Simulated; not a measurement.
**Run report: In₂₄Se₂₃, geometry relaxation (part 1 of 3)**

In₂₄Se₂₃ (defect cell, 47 atoms in the cell), computed with DFT PBE+D3(BJ), scalar-relativistic, plane waves, PAW, no spin polarisation.

The structure derives from an entry of the Crystallography Open Database. It belongs to a series of runs on one base structure; here: Se vacancy (site a), charge +0, atoms relaxed at the host's cell.

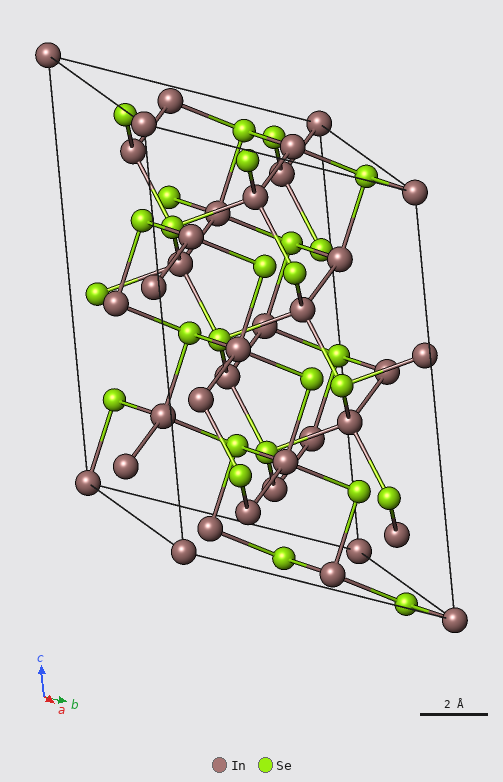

*The structure as given in the input (ball-and-stick view of the cell of the calculation, seen slightly off an axis). An atom can appear more than once, as a periodic image.*

Near neighbours in the periodic cell (some may lie outside the picture): In has 1 In at 2.79 Å and 2 Se at 2.66 Å; In has 1 In at 2.79 Å and 3 Se at 2.66 Å; Se has 3 In at 2.66 Å.

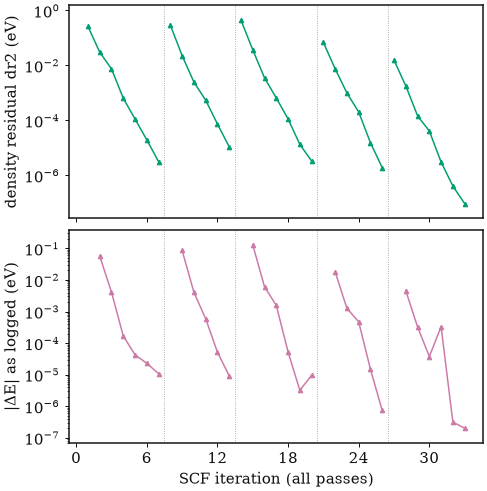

*Convergence of the self-consistent field: density residual dr2 and size of the energy change against the SCF iteration. The dotted lines part the SCF passes of the relaxation: geometry steps, rejected trials and re-solves on a re-selected basis.*

The 5 passes take 6 to 7 iterations each, 33 in all.

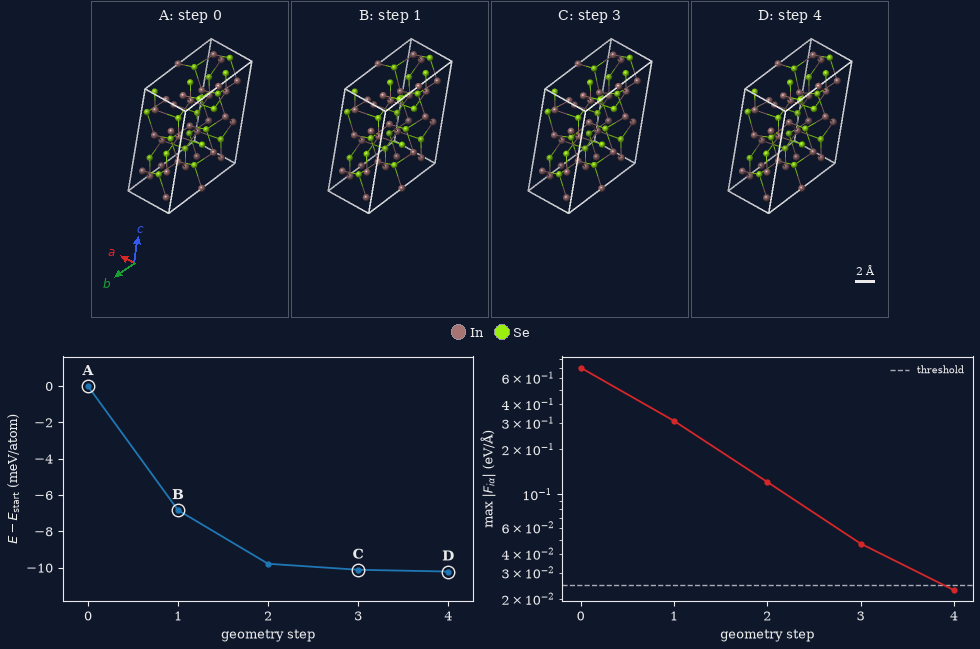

*Frames of the relaxation (ball-and-stick view of the cell of the calculation (origin shifted), seen at an oblique angle) above the curves, on which the letters mark them (the first geometry is step 0 here and step 1 in the log).*

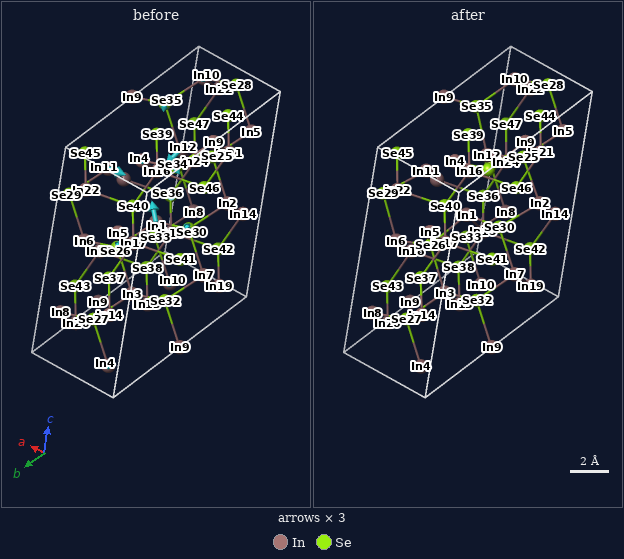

*Before (left) and after (right) the relaxation, at one scale (ball-and-stick view of the cell of the calculation (origin shifted), seen at an oblique angle). The teal arrows give the displacements, magnified 3 times.*

The energy falls by 10.2 meV per atom in 4 geometry steps. The largest force component goes from 0.7 to 0.023 eV/Å. The atom that moves furthest is In1 (0.40 Å). By element the largest moves are In 0.40 Å, Se 0.15 Å. The cell doesn't change. Among the contacts that change: In11–Se29 2.661 → 2.716 Å, In11–In23 2.793 → 2.843 Å, In11–Se34 2.661 → 2.709 Å, In5–Se25 2.661 → 2.697 Å. Among the angles that change: In5–Se29–In11 98.6° → 106.7°, Se26–In1–Se30 98.6° → 91.1°, In1–Se30–In7 98.6° → 106.0°. (Atoms are counted from 1 in the order of the input.)

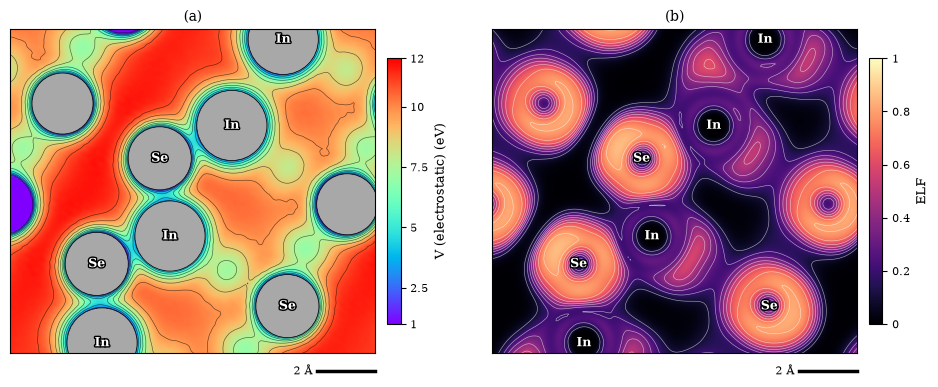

*(a) electrostatic potential energy of an electron; (b) electron localisation function on the (001) plane of the calculation cell. Grey discs, where drawn, cover atomic cores.*

Atoms in the plane: In and Se. In–Se (2.70 Å): the ELF is about 0.50 at the midpoint. Outside the cores the potential energy rises away from the atoms and is highest about 2.3 Å from the nearest atoms; outside the discs it spans about 10 eV, and its zero is arbitrary. Core electrons are frozen (PAW), so the fields are smoothed inside the atomic spheres.

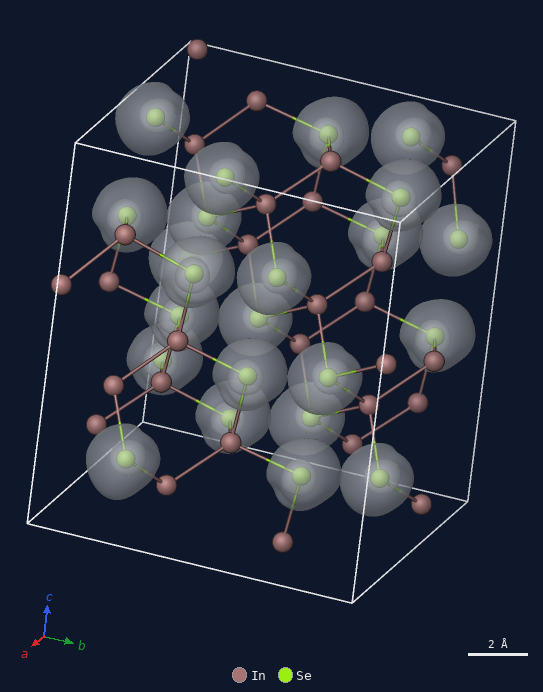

*Isosurface of the ELF at 0.7 (grey), seen slightly off an axis. Core shells and regions of very low density are left out. Sticks mark near contacts. The outline is the calculation cell.*

Values along the shortest contacts: In–Se (2.66 Å): the ELF is about 0.50 at the midpoint. In–In (2.79 Å): the ELF is about 0.55 at the midpoint.

These pictures come from the run below.

### The input
```yaml
crystal:
  lattice:
    - [-6.0545916766, -5.8260335572, 8.3033250698]
    - [-6.0545916766, 5.8260335572, -8.3033250698]
    - [6.0545916766, -8.1564469801, -8.3033250698]
  atoms:
    - { symbol: In, position: [0.9166785429, 0.1665954093, 0.7499406189] }
    - { symbol: In, position: [0.5833452096, 0.833262076, 0.7499406189] }
    - { symbol: In, position: [0.8333452096, 0.333262076, 0.4999406189] }
    - { symbol: In, position: [0.7500118762, 0.4999287426, 0.2499406189] }
    - { symbol: In, position: [0.6666785429, 0.6665954093, 0.9999406189] }
    - { symbol: In, position: [0.2500118762, 0.4999287426, 0.7499406189] }
    - { symbol: In, position: [0.5000118762, 0.9999287426, 0.4999406189] }
    - { symbol: In, position: [0.1666785429, 0.6665954093, 0.4999406189] }
    - { symbol: In, position: [0.4166785429, 0.1665954093, 0.2499406189] }
    - { symbol: In, position: [0.0833452096, 0.833262076, 0.2499406189] }
    - { symbol: In, position: [0.3333452096, 0.333262076, 0.9999406189] }
    - { symbol: In, position: [1.18762e-05, 0.9999287426, 0.9999406189] }
    - { symbol: In, position: [0.9447108389, 0.9984016331, 0.6097791387] }
    - { symbol: In, position: [0.6113775056, 0.6650682998, 0.6097791387] }
    - { symbol: In, position: [0.8613775056, 0.1650682998, 0.3597791387] }
    - { symbol: In, position: [0.7780441723, 0.3317349664, 0.1097791387] }
    - { symbol: In, position: [0.6947108389, 0.4984016331, 0.8597791387] }
    - { symbol: In, position: [0.2780441723, 0.3317349664, 0.6097791387] }
    - { symbol: In, position: [0.5280441723, 0.8317349664, 0.3597791387] }
    - { symbol: In, position: [0.1947108389, 0.4984016331, 0.3597791387] }
    - { symbol: In, position: [0.4447108389, 0.9984016331, 0.1097791387] }
    - { symbol: In, position: [0.1113775056, 0.6650682998, 0.1097791387] }
    - { symbol: In, position: [0.3613775056, 0.1650682998, 0.8597791387] }
    - { symbol: In, position: [0.0280441723, 0.8317349664, 0.8597791387] }
    - { symbol: Se, position: [0.7371179677, 0.9106255273, 0.9810768283] }
    - { symbol: Se, position: [0.9871179677, 0.4106255273, 0.7310768283] }
    - { symbol: Se, position: [0.9037846343, 0.5772921939, 0.4810768283] }
    - { symbol: Se, position: [0.820451301, 0.7439588606, 0.2310768283] }
    - { symbol: Se, position: [0.4037846343, 0.5772921939, 0.9810768283] }
    - { symbol: Se, position: [0.6537846343, 0.0772921939, 0.7310768283] }
    - { symbol: Se, position: [0.320451301, 0.7439588606, 0.7310768283] }
    - { symbol: Se, position: [0.570451301, 0.2439588606, 0.4810768283] }
    - { symbol: Se, position: [0.2371179677, 0.9106255273, 0.4810768283] }
    - { symbol: Se, position: [0.4871179677, 0.4106255273, 0.2310768283] }
    - { symbol: Se, position: [0.1537846343, 0.0772921939, 0.2310768283] }
    - { symbol: Se, position: [0.1242509838, 0.9211607637, 0.7120784142] }
    - { symbol: Se, position: [0.7909176505, 0.5878274303, 0.7120784142] }
    - { symbol: Se, position: [0.0409176505, 0.0878274303, 0.4620784142] }
    - { symbol: Se, position: [0.9575843172, 0.254494097, 0.2120784142] }
    - { symbol: Se, position: [0.8742509838, 0.4211607637, 0.9620784142] }
    - { symbol: Se, position: [0.4575843172, 0.254494097, 0.7120784142] }
    - { symbol: Se, position: [0.7075843172, 0.754494097, 0.4620784142] }
    - { symbol: Se, position: [0.3742509838, 0.4211607637, 0.4620784142] }
    - { symbol: Se, position: [0.6242509838, 0.9211607637, 0.2120784142] }
    - { symbol: Se, position: [0.2909176505, 0.5878274303, 0.2120784142] }
    - { symbol: Se, position: [0.5409176505, 0.0878274303, 0.9620784142] }
    - { symbol: Se, position: [0.2075843172, 0.754494097, 0.9620784142] }
  host:
    lattice:
      - [2.0181972255, 1.1652067114, 8.3033250698]
      - [-2.0181972255, 1.1652067114, 8.3033250698]
      - [0.0, -2.3304134229, 8.3033250698]
    atoms:
      - { symbol: In, position: [4.75049e-05, 4.75049e-05, 4.75049e-05] }
      - { symbol: In, position: [0.112176689, 0.112176689, 0.112176689] }
      - { symbol: Se, position: [0.6151385374, 0.6151385374, 0.6151385374] }
      - { symbol: Se, position: [0.8303372687, 0.8303372687, 0.8303372687] }
basis:
  ecutwfc: 420
  xc_grid: 2
kpoints:
  mp_grid: { grid: [2, 2, 2], shift: [0.5, 0.5, 0.5] }
hamiltonian:
  xc: pbe
  dispersion: d3bj
scf:
  occupations: { method: gaussian, width: 0.02 }
output:
  forces: true
  stress: false
  eigenvalues: true
  charged_corrections: { defect_position: [0.0704513, 0.24395886, 0.98107683] }
  write_density: true
  write_potential: true
  elf: true
  volumetric_format: npy
relax:
  adjacent_minimum: "off"
  f_tol: 0.025
  max_steps: 45
```

Launch command:
```bash
dft run input.yaml --threads 4 --pin off --max-ram 10240MiB --backend cpu --events-out ev --progress --plain --runs-dir out
```

### Log
```
Engine: dft, x86_64-unknown-linux-gnu
Pseudopotentials: kind: paw
Pseudopotential: In, paw, valence charge 13, recommended cutoff 420 eV (normal), In.paw
Pseudopotential: Se, paw, valence charge 16, recommended cutoff 420 eV (normal), Se.paw
Functional definition: PBE
  parameter kappa = 0.804
  parameter beta = 0.06672455060314922
  exchange = pbe_x(kappa = kappa, mu = beta*pi^2/3)
  correlation = pbe_c(beta = beta)
Crystal: 47 atoms, lattice volume = 1405.889 Å³
Basis set: ecut = 420 eV, 27443 PW (Γ), exchange–correlation on 160×160×180 points (8 copies of the dense FFT grid, shifted against one another)
Bands: 408, of which v1, the nominal top of the filled ones, is band 340 counted from 1 (339 counted from 0)
Symmetry: 2 space group operations
Space group: Cm (ITA 8), of the structure as read, at distance tolerance 1.1e-4 Å
k-points: 4 of 8 (time reversal used)
Non-local potential: In, projectors of the file, l = 0: 2, l = 1: 2, l = 2: 2, l = 3: 2
Non-local potential: Se, projectors of the file, l = 0: 2, l = 1: 2, l = 2: 3, l = 3: 1
PAW form: soft (Blöchl's): semilocal exchange-correlation on the pseudo side does not see the compensation charge
PAW one-centre angular grid: In, 590 points (default); XC on 64 Gauss nodes
PAW one-centre angular grid: Se, 590 points (default); XC on 64 Gauss nodes
Initial density: superposition of atomic densities (neutral atoms: chi_scale 0, normalization atom), corrected by the library's trained network
Initial wavefunctions: pseudopotential atomic-orbital guess
Functional: x = pbe(κ = 0.804, μ = 0.2195149727645171), c = pbe(β = 0.06672455060314922)
SCF iter   1: F=—  HF=-260172.914043 eV  |F-HF|=—  |Δ(HF+E_count)|=         —  Δρ=2.07e-3  dr2=2.64e-1  ethr=1.77e-3  ⟨swp⟩=6.0  Hψ=6297  notcnv=0
preconditioner: auto → Resta (q_TF=auto, 2.417 Å⁻¹)  ε∞=3.3  [insulator: Δε(μ)=0.699 eV  Ē_g=13.791 eV  σ=0.020 eV  W_gap=1.00  n_scr=330 (ndim 8)  ℏωp=21.0 eV  f_vac=0.087  D(μ)=0.00/eV (n_scr^D=0)  ε∞_Penn≈3.3]
SCF iter   2: F=—  HF=-260172.856622 eV  |F-HF|=—  |Δ(HF+E_count)|=   5.74e-2  Δρ=9.24e-4  dr2=3.03e-2  ethr=3.88e-5  ⟨swp⟩=3.0  Hψ=2109  notcnv=0  defer=248
SCF iter   3: F=—  HF=-260172.852512 eV  |F-HF|=—  |Δ(HF+E_count)|=   4.11e-3  Δρ=4.54e-4  dr2=7.45e-3  ethr=4.46e-6  ⟨swp⟩=2.0  Hψ=1867  notcnv=0  defer=248
SCF iter   4: F=—  HF=-260172.852343 eV  |F-HF|=—  |Δ(HF+E_count)|=   1.69e-4  Δρ=1.35e-4  dr2=6.43e-4  ethr=1.10e-6  ⟨swp⟩=2.0  Hψ=2021  notcnv=0  defer=248
SCF iter   5: F=—  HF=-260172.852386 eV  |F-HF|=—  |Δ(HF+E_count)|=   4.24e-5  Δρ=5.63e-5  dr2=1.12e-4  ethr=9.46e-8  ⟨swp⟩=2.0  Hψ=2792  notcnv=0  defer=248
SCF iter   6: F=—  HF=-260172.852409 eV  |F-HF|=—  |Δ(HF+E_count)|=   2.29e-5  Δρ=2.42e-5  dr2=1.95e-5  ethr=1.64e-8  ⟨swp⟩=2.0  Hψ=2728  notcnv=0  defer=248
SCF iter   7: F=-260172.852421 eV  HF=-260172.852419 eV  |F-HF|=1.98e-6  |Δ(HF+E_count)|=   1.08e-5  Δρ=9.74e-6  dr2=3.15e-6  ethr=2.30e-9  ⟨swp⟩=17.0  Hψ=16045  notcnv=0
SCF 1 converged in 7 iterations: F = -260172.852421 eV  dr2 = 3.15e-6
  greatest PAW one-centre occupation: 1.000 electrons in one spin orbital (limit 2), on the Se atom at site 41 (counted from 0), in its partial waves of l = 2
relax step   1: F+E_penalty+E_count = -260172.85242146 eV  Δ(F+E_penalty+E_count) = +0.000e0 eV  max|allowed force component| = 7.043e-1 eV/Å  Δτ_max = 0.0000 Å  (7 SCF iters, dr2 threshold 1.56e-5 eV, accepted)
Initial density: handed on by an earlier stage of this run
Initial wavefunctions: those handed on with the density
iter 1 solved again at ethr=4.23e-5 eV; its pass at ethr=3.10e-3 eV (dr2=2.88e-1 eV) is discarded
SCF iter   1: F=—  HF=-260173.263440 eV  |F-HF|=—  |Δ(HF+E_count)|=         —  Δρ=4.53e-3  dr2=2.92e-1  ethr=4.23e-5  ⟨swp⟩=1.8  Hψ=4812  notcnv=0  defer=242
preconditioner: auto → Resta (q_TF=auto, 2.417 Å⁻¹)  ε∞=3.3  [insulator: Δε(μ)=0.684 eV  Ē_g=13.774 eV  σ=0.020 eV  W_gap=1.00  n_scr=330 (ndim 8)  ℏωp=21.0 eV  f_vac=0.083  D(μ)=0.00/eV (n_scr^D=0)  ε∞_Penn≈3.3]
SCF iter   2: F=—  HF=-260173.176740 eV  |F-HF|=—  |Δ(HF+E_count)|=   8.67e-2  Δρ=1.58e-3  dr2=2.28e-2  ethr=4.23e-5  ⟨swp⟩=3.0  Hψ=2285  notcnv=0  defer=242
SCF iter   3: F=—  HF=-260173.172646 eV  |F-HF|=—  |Δ(HF+E_count)|=   4.09e-3  Δρ=4.53e-4  dr2=2.48e-3  ethr=3.36e-6  ⟨swp⟩=2.0  Hψ=2458  notcnv=0  defer=242
SCF iter   4: F=—  HF=-260173.173240 eV  |F-HF|=—  |Δ(HF+E_count)|=   5.94e-4  Δρ=1.45e-4  dr2=5.41e-4  ethr=3.64e-7  ⟨swp⟩=2.0  Hψ=2582  notcnv=0  defer=242
SCF iter   5: F=—  HF=-260173.173292 eV  |F-HF|=—  |Δ(HF+E_count)|=   5.19e-5  Δρ=4.49e-5  dr2=7.39e-5  ethr=7.96e-8  ⟨swp⟩=2.0  Hψ=2726  notcnv=0  defer=242
SCF iter   6: F=-260173.173303 eV  HF=-260173.173301 eV  |F-HF|=2.68e-6  |Δ(HF+E_count)|=   9.19e-6  Δρ=1.87e-5  dr2=1.09e-5  ethr=4.56e-9  ⟨swp⟩=16.0  Hψ=15286  notcnv=0
SCF 2 converged in 6 iterations: F = -260173.173303 eV  dr2 = 1.09e-5
  greatest PAW one-centre occupation: 1.000 electrons in one spin orbital (limit 2), on the Se atom at site 46 (counted from 0), in its partial waves of l = 2
relax step   2: F+E_penalty+E_count = -260173.17330343 eV  Δ(F+E_penalty+E_count) = -3.209e-1 eV  max|allowed force component| = 3.107e-1 eV/Å  Δτ_max = 0.1949 Å  (6 SCF iters, dr2 threshold 3.10e-5 eV, accepted)
```

Cost: the PBE+D3(BJ) relaxation behind this (47 atoms in its input) took 7.7 min on 4 threads of Intel Xeon at 2.6 GHz (Ice Lake), with a peak memory of 7.3 GiB. The machine was shared with other jobs. The program was a development build.
